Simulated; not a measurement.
# CH₃ClOSSi: a spread of methods and bases

Aim: run CH₃ClOSSi under a spread of inputs, and see what each costs and gives.

The runs use an electronic-structure code, Gaussian basis; the settings change from run to run.

### Step 1. The relaxed structure

The geometry comes from an earlier relaxation with PBE0-D4 in a triple-zeta def2 set; it is a stationary point, not always the lowest conformer.

SMILES `S[Si@H]1O[C@@H]1Cl`, 8 atoms, charge 0, spin multiplicity 1.

Atoms are counted from 1 here; the program's logs count them from 0.

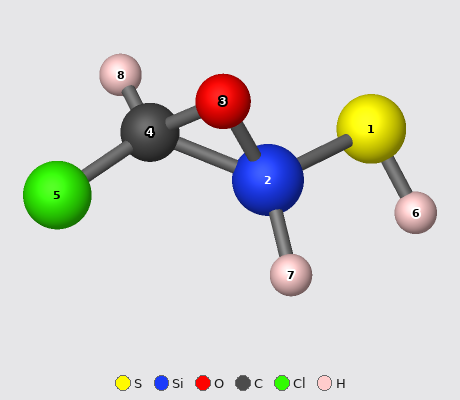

The geometry (sulfur yellow, silicon blue, oxygen red, carbon dark grey, chlorine green, hydrogen pink); atoms are numbered from 1 in the order of the file.

### Step 2. wB97/STO-3G

Set apart from the defaults: coordinates scaled by 1.12, density fitting with cc-pVTZ-jkfit, a grid of angular degree 47.

The input, in.yaml:

```yaml
crystal:
  periodic: [false, false, false]
  atoms:
    - {symbol: S, position_ang: [-1.163151, -0.798701, 2.186801]}
    - {symbol: Si, position_ang: [-0.096779, 0.345205, 0.420317]}
    - {symbol: O, position_ang: [1.596873, -0.268233, -0.047492]}
    - {symbol: C, position_ang: [0.568921, -0.535214, -1.275457]}
    - {symbol: Cl, position_ang: [0.982523, 0.493104, -2.907383]}
    - {symbol: H, position_ang: [-1.900737, 0.437445, 2.627541]}
    - {symbol: H, position_ang: [-0.350197, 1.975530, 0.493845]}
    - {symbol: H, position_ang: [0.465810, -1.712975, -1.560555]}
basis:
  gaussian: {orbitals: STO-3G, fitting: {mean_field: cc-pVTZ-jkfit}, final_grid: {core_spheres: 20, valence_spheres: 16, degree: 47}}
hamiltonian: {xc: {name: wB97}}
```

The run is started by

```sh
$ dft run in.yaml --threads 4 --pin off --events-out ev --progress --plain --max-ram 10444MiB
```

Standard output:

```text
Functional definition: wB97
  name "wB97"
  cite "Chai & Head-Gordon, J. Chem. Phys. 128, 084106 (2008) doi:10.1063/1.2834918"
  cite "Becke, J. Chem. Phys. 107, 8554 (1997) doi:10.1063/1.475007"
  parameter omega = 0.4/bohr
  parameter cx1 = 1.13116
  parameter cx2 = -2.74915
  parameter cx3 = 12.0900
  parameter cx4 = -5.71642
  parameter css1 = -2.55352
  parameter css2 = 11.8926
  parameter css3 = -26.9452
  parameter css4 = 17.0927
  parameter cos1 = 3.99051
  parameter cos2 = -17.0066
  parameter cos3 = 1.07292
  parameter cos4 = 8.88211
  # The coefficients of nought are those of the uniform gas.
  exchange = spin_sum(e_x_unif_sr(omega)*poly(b97_u_x, 1, cx1, cx2, cx3, cx4)) + exact_x_lr(omega)
  correlation = spin_sum(e_c_pw_same_spin*poly(b97_u_same, 1, css1, css2, css3, css4))
      + integral(e_c_pw_opposite_spin*poly(b97_u_opposite, 1, cos1, cos2, cos3, cos4))
611 factors; integrals over basis functions are off by at most 8.8e-4 eV
611 factors; integrals over basis functions are off by at most 3.6e-7 eV
mean field evaluation 1: about -33969.2606 eV, gradient 4.0e1 eV
mean field evaluation 2: about -33966.6497 eV, gradient 5.8e1 eV
mean field evaluation 4: about -33975.7950 eV, gradient 1.6e0 eV
mean field evaluation 8: about -33975.8227 eV, gradient 6.2e-2 eV
mean field -33975.82273754 eV, -1248.5884559647 hartree, gradient 2.7e-5 eV, S^2 0.000000; 0 other end points of the search recorded, 0 dependent functions left out
reference -33975.82273139 eV, -1248.5884557387 hartree; 32, 32 occupied and 8, 8 virtual orbitals, 611 factors
Total energy: -33975.82273139 eV, -1248.5884557387 hartree
```

Wall time 0.7 s (4 threads of Arm Neoverse V2, shared host).

### Step 3. rPW86-PBE/def2-SVPD

Options: charge +1, multiplicity 2, restricted open-shell orbitals, atoms shaken by 0.03 Å, a grid of angular degree 11, the search for lower states set to light.

The input, in.yaml:

```yaml
crystal:
  periodic: [false, false, false]
  atoms:
    - {symbol: S, position_ang: [-1.030526, -0.693005, 1.964687]}
    - {symbol: Si, position_ang: [-0.059315, 0.295549, 0.359720]}
    - {symbol: O, position_ang: [1.386334, -0.249785, -0.031899]}
    - {symbol: C, position_ang: [0.533543, -0.498005, -1.126543]}
    - {symbol: Cl, position_ang: [0.946034, 0.501533, -2.587543]}
    - {symbol: H, position_ang: [-1.713333, 0.425914, 2.300315]}
    - {symbol: H, position_ang: [-0.339862, 1.760999, 0.440546]}
    - {symbol: H, position_ang: [0.370959, -1.543496, -1.379459]}
basis:
  gaussian: {orbitals: def2-SVPD, final_grid: {core_spheres: 5, valence_spheres: 4, degree: 11}}
total_charge: 1
magnetization: {spin_polarized: false, initial_magnetization: 1}
hamiltonian: {xc: {name: rPW86-PBE}}
scf: {lower_state_search: light}
output: {forces: true}
```

Launched as before.

Standard output:

```text
Functional definition: rPW86-PBE
  name "rPW86-PBE"
  cite "Murray, Lee & Langreth, J. Chem. Theory Comput. 5, 2754 (2009) doi:10.1021/ct900365q"
  cite "Perdew, Burke & Ernzerhof, Phys. Rev. Lett. 77, 3865 (1996) doi:10.1103/PhysRevLett.77.3865"
  parent pbe
  exchange = rpw86_x
  correlation = pbe_c
1320 factors; their error is unknown
mean field evaluation 1: about -34362.0044 eV, gradient 9.1e1 eV
mean field evaluation 2: about -34033.7911 eV, gradient 2.6e2 eV
mean field evaluation 4: about -34373.7934 eV, gradient 4.9e1 eV
mean field evaluation 8: about -34381.7871 eV, gradient 3.8e0 eV
mean field evaluation 16: about -34381.8169 eV, gradient 3.6e-2 eV
mean field evaluation 32: about -34379.5052 eV, gradient 1.3e1 eV
mean field evaluation 64: about -34342.0393 eV, gradient 1.1e2 eV
mean field -34381.81693891 eV, -1263.5084676725 hartree, gradient 1.2e-5 eV, S^2 0.750000; 5 other end points of the search recorded, 0 dependent functions left out
the calculation of the forces begins
reference -34381.81706354 eV, -1263.5084722525 hartree; 32, 31 occupied and 113, 114 virtual orbitals, 1320 factors
Total energy: -34381.81706354 eV, -1263.5084722525 hartree
Atom 0 at    -1.030526    -0.693005     1.964687 Å, force     0.185262    -0.677768    -0.046944 eV/Å
Atom 1 at    -0.059315     0.295549     0.359720 Å, force    -4.170434     3.511123     3.761119 eV/Å
Atom 2 at     1.386334    -0.249785    -0.031899 Å, force     3.024699    -1.388028    -0.747919 eV/Å
Atom 3 at     0.533543    -0.498005    -1.126543 Å, force     2.201513    -0.322596    -3.303300 eV/Å
Atom 4 at     0.946034     0.501533    -2.587543 Å, force    -0.631686    -0.764480     0.920006 eV/Å
Atom 5 at    -1.713333     0.425914     2.300315 Å, force    -0.325115     0.298209     0.075948 eV/Å
Atom 6 at    -0.339862     1.760999     0.440546 Å, force     0.087723    -0.203068    -0.286763 eV/Å
Atom 7 at     0.370959    -1.543496    -1.379459 Å, force    -0.371962    -0.453390    -0.372146 eV/Å
Dipole moment:    -0.513386     0.044327     0.344167 e Å
```

It took 6.5 s on 4 threads of Arm Neoverse V2, shared host.

Largest force 6.623 eV/Å.

### Step 4. SPW92/def2-TZVPP

The input, in.yaml:

```yaml
crystal:
  periodic: [false, false, false]
  atoms:
    - {symbol: S, position_ang: [-1.038527, -0.713125, 1.952501]}
    - {symbol: Si, position_ang: [-0.086410, 0.308218, 0.375283]}
    - {symbol: O, position_ang: [1.425780, -0.239494, -0.042403]}
    - {symbol: C, position_ang: [0.507965, -0.477869, -1.138800]}
    - {symbol: Cl, position_ang: [0.877252, 0.440272, -2.595878]}
    - {symbol: H, position_ang: [-1.697086, 0.390576, 2.346019]}
    - {symbol: H, position_ang: [-0.312675, 1.763866, 0.440933]}
    - {symbol: H, position_ang: [0.415902, -1.529442, -1.393353]}
basis:
  gaussian: {orbitals: def2-TZVPP}
hamiltonian: {xc: {name: SPW92}}
output: {forces: true}
```

Same command.

Standard output:

```text
Functional definition: SPW92
  name "SPW92"
  cite "Dirac, Proc. Camb. Phil. Soc. 26, 376 (1930) doi:10.1017/S0305004100016108"
  cite "Slater, Phys. Rev. 81, 385 (1951) doi:10.1103/PhysRev.81.385"
  cite "Perdew & Wang, Phys. Rev. B 45, 13244 (1992) doi:10.1103/PhysRevB.45.13244"
  exchange = slater_x
  correlation = pw_c
1374 factors; their error is unknown
mean field evaluation 1: about -34228.6771 eV, gradient 6.7e1 eV
mean field evaluation 2: about -34126.4679 eV, gradient 2.1e2 eV
mean field evaluation 4: about -34236.4283 eV, gradient 2.9e1 eV
mean field evaluation 8: about -34237.8868 eV, gradient 2.8e-1 eV
mean field evaluation 16: about -34237.8535 eV, gradient 5.3e-3 eV
mean field -34237.85348464 eV, -1258.2179083098 hartree, gradient 1.9e-5 eV, S^2 0.000000; 0 other end points of the search recorded, 0 dependent functions left out
the calculation of the forces begins
reference -34237.85352127 eV, -1258.2179096561 hartree; 32, 32 occupied and 198, 198 virtual orbitals, 1374 factors
Total energy: -34237.85352127 eV, -1258.2179096561 hartree
Atom 0 at    -1.038527    -0.713125     1.952501 Å, force     0.206288    -0.258694    -0.130474 eV/Å
Atom 1 at    -0.086410     0.308218     0.375283 Å, force    -0.230900    -0.137257     0.120468 eV/Å
Atom 2 at     1.425780    -0.239494    -0.042403 Å, force     0.050790    -0.060509    -0.115150 eV/Å
Atom 3 at     0.507965    -0.477869    -1.138800 Å, force     0.191325     0.383893     0.013858 eV/Å
Atom 4 at     0.877252     0.440272    -2.595878 Å, force    -0.032525    -0.056800     0.143102 eV/Å
Atom 5 at    -1.697086     0.390576     2.346019 Å, force    -0.123976     0.269355     0.061113 eV/Å
Atom 6 at    -0.312675     1.763866     0.440933 Å, force    -0.008473     0.196690    -0.010973 eV/Å
Atom 7 at     0.415902    -1.529442    -1.393353 Å, force    -0.052528    -0.336679    -0.081943 eV/Å
Dipole moment:    -0.473865     0.096554     0.346920 e Å
```

It took 1.4 s on 4 threads of Arm Neoverse V2, shared host.

Largest force 0.429 eV/Å, dipole 2.86 D.

### Step 5. B3LYP5/x2c-TZVPPall

Set apart from the defaults: atoms shaken by 0.03 Å, density fitting with cc-pVTZ-jkfit, a point charge of 2.00 e beside it.

The input, in.yaml:

```yaml
crystal:
  periodic: [false, false, false]
  atoms:
    - {symbol: S, position_ang: [-1.032050, -0.673510, 1.973476]}
    - {symbol: Si, position_ang: [-0.057822, 0.260703, 0.363004]}
    - {symbol: O, position_ang: [1.430153, -0.235228, -0.059680]}
    - {symbol: C, position_ang: [0.494465, -0.497139, -1.135234]}
    - {symbol: Cl, position_ang: [0.891382, 0.418451, -2.579400]}
    - {symbol: H, position_ang: [-1.680806, 0.362477, 2.360438]}
    - {symbol: H, position_ang: [-0.282044, 1.759431, 0.391492]}
    - {symbol: H, position_ang: [0.390968, -1.570150, -1.395160]}
basis:
  gaussian: {orbitals: x2c-TZVPPall, fitting: {mean_field: cc-pVTZ-jkfit}, point_charges: [{charge: 2.00, position_ang: [5.005, -0.877, 0.338]}]}
hamiltonian: {xc: {name: B3LYP5}}
output: {forces: true}
```

Launched as before.

Standard output:

```text
Functional definition: B3LYP5
  name "B3LYP5"
  cite "Stephens, Devlin, Chabalowski & Frisch, J. Phys. Chem. 98, 11623 (1994) doi:10.1021/j100096a001"
  cite "Becke, Phys. Rev. A 38, 3098 (1988) doi:10.1103/PhysRevA.38.3098"
  cite "Lee, Yang & Parr, Phys. Rev. B 37, 785 (1988) doi:10.1103/PhysRevB.37.785"
  cite "Vosko, Wilk & Nusair, Can. J. Phys. 58, 1200 (1980) doi:10.1139/p80-159"
  parameter a0 = 0.2
  parameter ax = 0.72
  parameter ac = 0.81
  exchange = (1 - a0 - ax)*slater_x + ax*b88_x + a0*exact_x
  correlation = (1 - ac)*vwn5_c + ac*lyp_c
611 factors; integrals over basis functions are off by at most 1.4e0 eV
mean field evaluation 1: about -34445.4200 eV, gradient 6.6e1 eV
mean field evaluation 2: about -34413.2284 eV, gradient 1.4e2 eV
mean field evaluation 4: about -34453.5131 eV, gradient 1.1e1 eV
mean field evaluation 8: about -34453.7358 eV, gradient 1.3e-1 eV
mean field evaluation 16: about -34453.7359 eV, gradient 4.1e-5 eV
mean field -34453.73587323 eV, -1266.1514397603 hartree, gradient 4.1e-5 eV, S^2 0.000000; 0 other end points of the search recorded, 0 dependent functions left out
the calculation of the forces begins
reference -34453.73613207 eV, -1266.1514492723 hartree; 32, 32 occupied and 198, 198 virtual orbitals, 611 factors
Total energy: -34453.73613207 eV, -1266.1514492723 hartree
Relativity: scalar
Atom 0 at    -1.032050    -0.673510     1.973476 Å, force     1.063689    -1.909039    -0.524066 eV/Å
Atom 1 at    -0.057822     0.260703     0.363004 Å, force    -2.688078     2.365015     1.424818 eV/Å
Atom 2 at     1.430153    -0.235228    -0.059680 Å, force     3.258572    -0.905111     0.666107 eV/Å
Atom 3 at     0.494465    -0.497139    -1.135234 Å, force    -0.426262    -1.395995    -1.724379 eV/Å
Atom 4 at     0.891382     0.418451    -2.579400 Å, force     0.053479     0.106411    -0.320566 eV/Å
Atom 5 at    -1.680806     0.362477     2.360438 Å, force    -0.862944     1.639409     0.454982 eV/Å
Atom 6 at    -0.282044     1.759431     0.391492 Å, force     0.201984    -0.793971    -0.078257 eV/Å
Atom 7 at     0.390968    -1.570150    -1.395160 Å, force     0.134761     0.727465     0.250726 eV/Å
Dipole moment:    -1.089289     0.148292     0.334467 e Å
```

It took 2.5 s on 4 threads of Arm Neoverse V2, shared host.

Largest force 3.853 eV/Å, dipole 5.52 D.

### Step 6. rPW86-PBE/pcseg-2

Options: unrestricted orbitals, atoms shaken by 0.03 Å, D3(BJ) dispersion, relativity set to none.

The input, in.yaml:

```yaml
crystal:
  periodic: [false, false, false]
  atoms:
    - {symbol: S, position_ang: [-1.029170, -0.711684, 1.967851]}
    - {symbol: Si, position_ang: [-0.057539, 0.317272, 0.398113]}
    - {symbol: O, position_ang: [1.463795, -0.242529, -0.041295]}
    - {symbol: C, position_ang: [0.550008, -0.450522, -1.136976]}
    - {symbol: Cl, position_ang: [0.883894, 0.448028, -2.609018]}
    - {symbol: H, position_ang: [-1.608486, 0.419573, 2.399136]}
    - {symbol: H, position_ang: [-0.293606, 1.753164, 0.440903]}
    - {symbol: H, position_ang: [0.424000, -1.535169, -1.381751]}
basis:
  gaussian: {orbitals: pcseg-2}
magnetization: {spin_polarized: true, initial_magnetization: 0}
hamiltonian: {xc: {name: rPW86-PBE}, dispersion: d3bj, pseudopotentials: {relativity: none}}
```

Same command.

Standard output:

```text
Functional definition: rPW86-PBE
  name "rPW86-PBE"
  cite "Murray, Lee & Langreth, J. Chem. Theory Comput. 5, 2754 (2009) doi:10.1021/ct900365q"
  cite "Perdew, Burke & Ernzerhof, Phys. Rev. Lett. 77, 3865 (1996) doi:10.1103/PhysRevLett.77.3865"
  parent pbe
  exchange = rpw86_x
  correlation = pbe_c
1248 factors; their error is unknown
mean field evaluation 1: about -34395.8257 eV, gradient 5.0e1 eV
mean field evaluation 2: about -34256.9313 eV, gradient 1.5e2 eV
mean field evaluation 4: about -34404.5400 eV, gradient 2.1e1 eV
mean field evaluation 8: about -34406.1886 eV, gradient 2.2e-1 eV
mean field evaluation 16: about -34406.1378 eV, gradient 4.0e-3 eV
mean field -34406.13784324 eV, -1264.4022444211 hartree, gradient 3.1e-5 eV, S^2 0.000000; 0 other end points of the search recorded, 0 dependent functions left out
reference -34406.13796129 eV, -1264.4022487595 hartree; 32, 32 occupied and 172, 172 virtual orbitals, 1248 factors
Total energy: -34406.35602130 eV, -1264.4102623169 hartree
```

It took 7.5 s on 4 threads of Arm Neoverse V2, shared host.

⟨S²⟩ 0.000.

### Step 7. CAM-B3LYP/6-31G*

Set apart from the defaults: multiplicity 3, a point charge of 0.50 e beside it, D3(BJ) dispersion.

The input, in.yaml:

```yaml
crystal:
  periodic: [false, false, false]
  atoms:
    - {symbol: S, position_ang: [-1.038527, -0.713125, 1.952501]}
    - {symbol: Si, position_ang: [-0.086410, 0.308218, 0.375283]}
    - {symbol: O, position_ang: [1.425780, -0.239494, -0.042403]}
    - {symbol: C, position_ang: [0.507965, -0.477869, -1.138800]}
    - {symbol: Cl, position_ang: [0.877252, 0.440272, -2.595878]}
    - {symbol: H, position_ang: [-1.697086, 0.390576, 2.346019]}
    - {symbol: H, position_ang: [-0.312675, 1.763866, 0.440933]}
    - {symbol: H, position_ang: [0.415902, -1.529442, -1.393353]}
basis:
  gaussian: {orbitals: "6-31G*", point_charges: [{charge: 0.50, position_ang: [6.315, 0.220, -0.797]}]}
magnetization: {spin_polarized: true, initial_magnetization: 2}
hamiltonian: {xc: {name: CAM-B3LYP}, dispersion: d3bj}
output: {forces: true}
```

Same command.

Standard output:

```text
Functional definition: CAM-B3LYP
  name "CAM-B3LYP"
  cite "Yanai, Tew & Handy, Chem. Phys. Lett. 393, 51 (2004) doi:10.1016/j.cplett.2004.06.011"
  cite "Iikura, Tsuneda, Yanai & Hirao, J. Chem. Phys. 115, 3540 (2001) doi:10.1063/1.1383587"
  cite "Becke, Phys. Rev. A 38, 3098 (1988) doi:10.1103/PhysRevA.38.3098"
  cite "Lee, Yang & Parr, Phys. Rev. B 37, 785 (1988) doi:10.1103/PhysRevB.37.785"
  cite "Vosko, Wilk & Nusair, Can. J. Phys. 58, 1200 (1980) doi:10.1139/p80-159"
  parameter alpha = 0.19
  parameter beta = 0.46
  parameter omega = 0.33/bohr
  parameter ac = 0.81
  # Exact exchange under (alpha + beta erf(omega r))/r, Becke's under what is left of 1/r.
  exchange = (1 - alpha - beta)*b88_x + beta*b88_x_sr(omega) + alpha*exact_x + beta*exact_x_lr(omega)
  correlation = (1 - ac)*vwn5_c + ac*lyp_c
866 factors; integrals over basis functions are off by at most 7.0e-4 eV
276 factors; integrals over basis functions are off by at most 9.9e-6 eV
mean field evaluation 1: about -34356.9387 eV, gradient 3.0e1 eV
mean field evaluation 2: about -34351.1007 eV, gradient 5.1e1 eV
mean field evaluation 4: about -34361.0430 eV, gradient 2.8e0 eV
mean field evaluation 8: about -34361.3767 eV, gradient 4.2e-1 eV
mean field evaluation 16: about -34361.3949 eV, gradient 2.8e-2 eV
mean field evaluation 32: about -34361.3950 eV, gradient 4.5e-5 eV
mean field -34361.39498740 eV, -1262.7579747970 hartree, gradient 4.5e-5 eV, S^2 2.005936; 4 other end points of the search recorded, 0 dependent functions left out
the calculation of the forces begins
reference -34361.39510679 eV, -1262.7579791845 hartree; 33, 31 occupied and 60, 62 virtual orbitals, 866 factors
Total energy: -34361.58456845 eV, -1262.7649417719 hartree
Atom 0 at    -1.038527    -0.713125     1.952501 Å, force     0.424751    -0.691926     1.330635 eV/Å
Atom 1 at    -0.086410     0.308218     0.375283 Å, force    -4.740095     3.511500     3.705195 eV/Å
Atom 2 at     1.425780    -0.239494    -0.042403 Å, force    -0.798732    -0.918635    -1.503705 eV/Å
Atom 3 at     0.507965    -0.477869    -1.138800 Å, force     5.241107    -1.902256    -3.633341 eV/Å
Atom 4 at     0.877252     0.440272    -2.595878 Å, force    -0.176389     0.139615    -0.127108 eV/Å
Atom 5 at    -1.697086     0.390576     2.346019 Å, force    -0.128190    -0.005540    -0.136582 eV/Å
Atom 6 at    -0.312675     1.763866     0.440933 Å, force     0.815721     0.095719     0.159280 eV/Å
Atom 7 at     0.415902    -1.529442    -1.393353 Å, force    -0.619049    -0.233650     0.197832 eV/Å
Dipole moment:    -0.139807    -0.074093    -0.043685 e Å
```

Wall time 4.2 s (4 threads of Arm Neoverse V2, shared host).

Largest force 6.966 eV/Å, dipole 0.79 D, ⟨S²⟩ 2.006.

### Step 8. r2SCANh/def2-TZVPD

Options: coordinates scaled by 1.25, finite nuclei, D4 dispersion.

The input, in.yaml:

```yaml
crystal:
  periodic: [false, false, false]
  atoms:
    - {symbol: S, position_ang: [-1.298159, -0.891407, 2.440626]}
    - {symbol: Si, position_ang: [-0.108012, 0.385273, 0.469103]}
    - {symbol: O, position_ang: [1.782225, -0.299368, -0.053004]}
    - {symbol: C, position_ang: [0.634956, -0.597337, -1.423501]}
    - {symbol: Cl, position_ang: [1.096565, 0.550340, -3.244847]}
    - {symbol: H, position_ang: [-2.121358, 0.488220, 2.932523]}
    - {symbol: H, position_ang: [-0.390844, 2.204832, 0.551166]}
    - {symbol: H, position_ang: [0.519877, -1.911803, -1.741691]}
basis:
  gaussian: {orbitals: def2-TZVPD, nuclear_model: gaussian}
hamiltonian: {xc: {name: r2SCANh}, dispersion: d4}
output: {forces: true}
```

The command is unchanged.

Standard output:

```text
Functional definition: r2SCANh
  name "r2SCANh"
  cite "Bursch, Neugebauer, Ehlert & Grimme, J. Chem. Phys. 156, 134105 (2022) doi:10.1063/5.0086040"
  cite "Furness, Kaplan, Ning, Perdew & Sun, J. Phys. Chem. Lett. 11, 8208 (2020) doi:10.1021/acs.jpclett.0c02405"
  cite "Furness, Kaplan, Ning, Perdew & Sun, J. Phys. Chem. Lett. 11, 9248 (2020) doi:10.1021/acs.jpclett.0c03077"
  parent r2scan
  parameter a = 0.1
  parameter k0 = 0.174
  parameter k1 = 0.065
  parameter a1 = 4.9479
  exchange = (1 - a)*r2scan_x(k0 = k0, k1 = k1, a1 = a1) + a*exact_x
  correlation = r2scan_c
1359 factors; their error is unknown
mean field evaluation 1: about -34351.5205 eV, gradient 5.9e1 eV
mean field evaluation 2: about -34205.4437 eV, gradient 1.8e2 eV
mean field evaluation 4: about -34356.0308 eV, gradient 2.9e1 eV
mean field evaluation 8: about -34358.9221 eV, gradient 4.7e-1 eV
mean field evaluation 16: about -34358.9310 eV, gradient 2.8e-3 eV
mean field -34358.93103911 eV, -1262.6674263673 hartree, gradient 3.6e-5 eV, S^2 0.000000; 0 other end points of the search recorded, 0 dependent functions left out
the calculation of the forces begins
reference -34358.93106687 eV, -1262.6674273877 hartree; 32, 32 occupied and 207, 207 virtual orbitals, 1359 factors
Total energy: -34358.99018013 eV, -1262.6695997596 hartree
Atom 0 at    -1.298159    -0.891407     2.440626 Å, force    -0.523148     4.593667    -1.090133 eV/Å
Atom 1 at    -0.108012     0.385273     0.469103 Å, force     2.859444    -1.157428    -1.783230 eV/Å
Atom 2 at     1.782225    -0.299368    -0.053004 Å, force    -5.871394     0.625939    -1.933824 eV/Å
Atom 3 at     0.634956    -0.597337    -1.423501 Å, force     0.958248    -0.405896     2.303078 eV/Å
Atom 4 at     1.096565     0.550340    -3.244847 Å, force    -0.654378    -1.828000     2.959116 eV/Å
Atom 5 at    -2.121358     0.488220     2.932523 Å, force     1.985935    -3.197988    -1.254218 eV/Å
Atom 6 at    -0.390844     2.204832     0.551166 Å, force     0.552758    -3.015546    -0.123770 eV/Å
Atom 7 at     0.519877    -1.911803    -1.741691 Å, force     0.692536     4.385253     0.922981 eV/Å
Dipole moment:    -0.691280     0.101091     0.536332 e Å
```

It took 7.5 s on 4 threads of Arm Neoverse V2, shared host; peak memory 0.75 GiB.

Largest force 6.213 eV/Å, dipole 4.23 D.

(Continued in part 2 of 2.)
